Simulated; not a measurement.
# FGaH₄O₂Si: inputs that go wrong

Aim: try 3 inputs for FGaH₄O₂Si as typed, read how each ends, and find what has to change.

Method: the settings change from run to run; program: unnamed code, Gaussian basis.

**1. The relaxed structure**

The structure was relaxed beforehand with PBE0-D4 in a triple-zeta def2 set.

SMILES `O[SiH](F)[O][GaH2]`, 9 atoms, charge 0, spin multiplicity 1.

Atoms are counted from 1 here; the program's logs count them from 0.

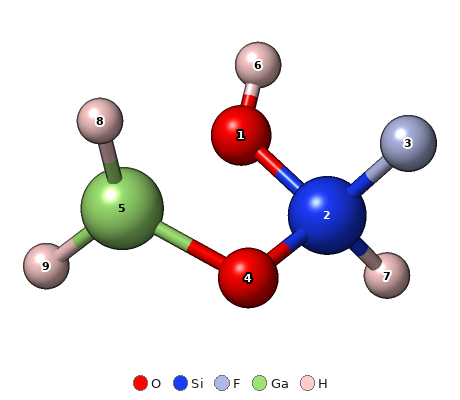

The geometry (oxygen red, silicon blue, fluorine light blue, gallium green, hydrogen pink); atoms are numbered from 1 in the order of the file.

**2. Try 1**

in.yaml reads:

```yaml
crystal:
  periodic: [false, false, false]
  atoms:
    - {symbol: O, position_ang: [-0.351583, 0.916981, 0.472040]}
    - {symbol: Si, position_ang: [0.944775, 0.104169, 0.846178]}
    - {symbol: F, position_ang: [0.748578, -0.856465, 2.050294]}
    - {symbol: O, position_ang: [0.873404, -0.921325, -0.559456]}
    - {symbol: Ga, position_ang: [-0.701153, -0.444077, -1.305663]}
    - {symbol: H, position_ang: [-0.994249, 0.988270, 1.330529]}
    - {symbol: H, position_ang: [2.117160, 0.884879, 0.921926]}
    - {symbol: H, position_ang: [-1.879033, -1.395445, -1.058616]}
    - {symbol: H, position_ang: [-0.566078, 0.657004, -2.496068]}
basis:
  gaussian: {orbitals: cc-pVTZ-DK, final_grid: {core_spheres: 1, valence_spheres: 1, degree: 5}}
magnetization: {spin_polarized: true, initial_magnetization: 2}
hamiltonian: {xc: {name: PBE}}
```

On the command line:

```
> dft run in.yaml --threads 4 --pin off --events-out ev --progress --plain --max-ram 10444MiB
```

Standard output:

```text
Functional definition: PBE
  name "PBE"
  cite "Perdew, Burke & Ernzerhof, Phys. Rev. Lett. 77, 3865 (1996) doi:10.1103/PhysRevLett.77.3865"
  parent pbe
  parameter kappa = 0.804
  parameter beta = 0.06672455060314922
  exchange = pbe_x(kappa = kappa, mu = beta*pi^2/3)
  correlation = pbe_c(beta = beta)
1359 factors; their error is unknown
mean field evaluation 1: about -67639.5816 eV, gradient 6.9e1 eV
mean field evaluation 2: about -67447.9776 eV, gradient 1.8e2 eV
mean field evaluation 4: about -67647.1543 eV, gradient 4.2e1 eV
mean field evaluation 8: about -67654.9109 eV, gradient 1.2e0 eV
mean field evaluation 16: about -67644.9080 eV, gradient 1.2e1 eV
mean field evaluation 32: about -67639.7760 eV, gradient 2.5e1 eV
mean field evaluation 64: about -67643.4153 eV, gradient 4.8e0 eV
mean field -67645.98404364 eV, -2485.9440615091 hartree, gradient 2.2e-5 eV, S^2 2.009437; 8 other end points of the search recorded, 0 dependent functions left out
reference -67645.98425248 eV, -2485.9440691838 hartree; 38, 36 occupied and 185, 187 virtual orbitals, 1359 factors
Total energy: -67645.98425248 eV, -2485.9440691838 hartree
Relativity: scalar
```

Run time: 9 s. Hardware: 4 threads of Intel Xeon Platinum 8488C, shared host; peak memory 0.77 GiB.

**Diagnosis.** The run converged, but a converged run isn't a right one. The integration grid is far too coarse. It also asks for charge 0 and multiplicity 3, another species or state than the molecule above. Its coordinates are also moved off the relaxed structure (shortest distance 1.07 Å, against 0.96 Å), and have to be restored too. Its energy carries the error of the grid. To mend it, drop final_grid and take the default grid, and set charge and spin to those of the species named.

**3. Try 2**

in.yaml reads:

```yaml
crystal:
  periodic: [false, false, false]
  atoms:
    - {symbol: O, position_ang: [-0.463183, 0.810574, 0.512005]}
    - {symbol: Si, position_ang: [0.921419, -0.007204, 0.702331]}
    - {symbol: F, position_ang: [0.763123, -0.840260, 1.971609]}
    - {symbol: O, position_ang: [0.905496, -0.771419, -0.617370]}
    - {symbol: Ga, position_ang: [-0.698235, -0.363949, -1.322260]}
    - {symbol: H, position_ang: [-1.023000, 0.994794, 1.219834]}
    - {symbol: H, position_ang: [2.015034, 0.854062, 0.929835]}
    - {symbol: H, position_ang: [-1.789409, -1.331677, -0.981807]}
    - {symbol: H, position_ang: [-0.631244, 0.655091, -2.414177]}
basis:
  gaussian: {orbitals: aug-cc-pVTZ, fitting: {mean_field: def2-universal-jkfit}}
magnetization: {spin_polarized: true, initial_magnetization: 2}
hamiltonian: {xc: {name: HF}, dispersion: rvv10}
correlation: {electrons: outside_noble_gas}
```

The command is unchanged.

Standard output:

```text
Error: inconsistent input (hamiltonian.dispersion, hamiltonian.xc): `dispersion: rvv10` has no transferable b for PBE exchange — Sabatini et al. (2013) fitted b=6.3 to rPW86, and the PBE refits of Peng & Perdew (2017) are task-dependent (b=6.6 S22 / b=10.0 layered). Use `xc: {exchange: rpw86, correlation: pbe}` for the original rVV10 or `xc: r2scan` for the r²SCAN+rVV10 pairing
```

It took 0.05 s on 4 threads of Intel Xeon Platinum 8488C, shared host.

**Diagnosis.** Refused before any calculation. The dispersion term doesn't go with the functional. It also asks for charge 0 and multiplicity 3, another species or state than the molecule above. Its coordinates are also moved off the relaxed structure (shortest distance 0.92 Å, against 0.96 Å), and have to be restored too. Fix: leave the dispersion key out, or pick one that has parameters for this functional, and set charge and spin to those of the species named.

**4. Try 3**

in.yaml reads:

```yaml
crystal:
  periodic: [false, false, false]
  atoms:
    - {symbol: O, position_ang: [-0.482482, 0.844347, 0.533339]}
    - {symbol: Si, position_ang: [0.959812, -0.007504, 0.731595]}
    - {symbol: F, position_ang: [0.794919, -0.875271, 2.053759]}
    - {symbol: O, position_ang: [0.943225, -0.803562, -0.643094]}
    - {symbol: Ga, position_ang: [-0.727328, -0.379114, -1.377354]}
    - {symbol: H, position_ang: [-1.065625, 1.036244, 1.270660]}
    - {symbol: H, position_ang: [2.098994, 0.889648, 0.968578]}
    - {symbol: H, position_ang: [-1.863968, -1.387164, -1.022716]}
    - {symbol: H, position_ang: [-0.657546, 0.682386, -2.514768]}
basis:
  gaussian: {orbitals: aug-pcseg-2}
hamiltonian: {xc: {name: PBE-QIDH}}
outputs: {forces: true}
```

The command is unchanged.

Standard output:

```text
Error: YAML parse error: error: line 16 column 1: unknown field `outputs`, expected one of crystal, accuracy, basis, kpoints, hamiltonian, magnetization, projection, total_charge, correlation, batch, efield, external_charges, scf, relax, neb, saddle, md, ramp, phonons, dielectric, real_time, elastic, magnetic_configurations, gw, evaluate, workflow, output, checkpoint, execution
  --> <input>:16:1
   |
14 |   gaussian: {orbitals: aug-pcseg-2}
15 | hamiltonian: {xc: {name: PBE-QIDH}}
16 | outputs: {forces: true}
   | ^ unknown field `outputs`, expected one of crystal, accuracy, basis, kpoints, hamiltonian, magnetization, projection, total_charge, correlation, batch, efield, external_charges, scf, relax, neb, saddle, md, ramp, phonons, dielectric, real_time, elastic, magnetic_configurations, gw, evaluate, workflow, output, checkpoint, execution
```

Wall time 0.05 s (4 threads of Intel Xeon Platinum 8488C, shared host).

**Diagnosis.** Refused before any calculation. The input holds a key that doesn't belong there. To mend it, remove the key, or spell it as the input reference has it.

**5. How the tries ended**

| try | level | ended | cause | time |
| --- | --- | --- | --- | --- |
| 1 | PBE/cc-pVTZ-DK | converged | the integration grid is far too coarse | 9 s |
| 2 | HF/aug-cc-pVTZ | refused | the dispersion term doesn't go with the functional | 0.05 s |
| 3 | PBE-QIDH/aug-pcseg-2 | refused | the input holds a key that doesn't belong there | 0.05 s |

In words: 1 converged, 2 refused. A refusal costs next to no computing time. The dangerous case is the input that converges on a wrong geometry, charge, spin, basis or grid: often only a look at the input shows it.
